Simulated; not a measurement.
# Which transitions make the dielectric constant of AlP?

AlP, cubic, space group F4̄3m (No. 216), a = 5.451 Å. The run used LDA, from independent transitions between the bands, on a mesh of 8 × 8 × 8 k-points, with Gaussian lines of 0.17 eV full width.

By the Kramers–Kronig relation, ε₂ at all energies fixes ε₁ at zero, which with the ions held still is ε∞.

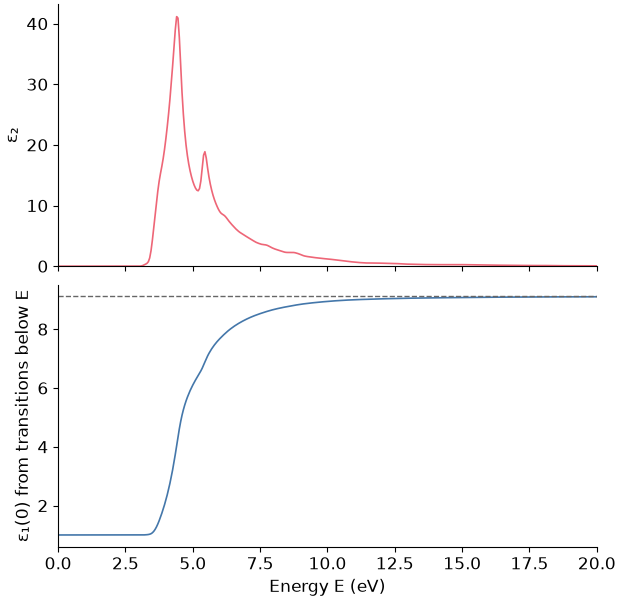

The lower curve adds up the transitions by ε₁(0) = 1 + (2/π) ∫ ε₂(E)/E dE, from zero to the energy on the axis. The dashed line marks where the run's own curve of ε₁ starts, 9.12. Half of what exceeds 1 is reached at 4.6 eV; transitions above 8 eV add 0.45. The integral ends at 9.10, within one per cent of that line. Weighted with E instead of 1/E, the same integral counts electrons: up to 20 eV it comes to 6.9 electrons for each AlP.

Without local fields ε∞ as a rule comes out larger than with them. Excitons are missing, so measured absorption is stronger near its onset. Since LDA tends to underestimate gaps, a measured ε∞ is probably lower.

Values given without a source come from calculations.

Run time: 2.1 s on 4 threads of Intel Xeon Platinum 8375C at 2.90GHz (Ice Lake), shared host (SCF and optical response, LDA, AlP, 2 atoms, k-mesh 7×7×7, cutoff 420 eV, dense mesh 8×8×8).
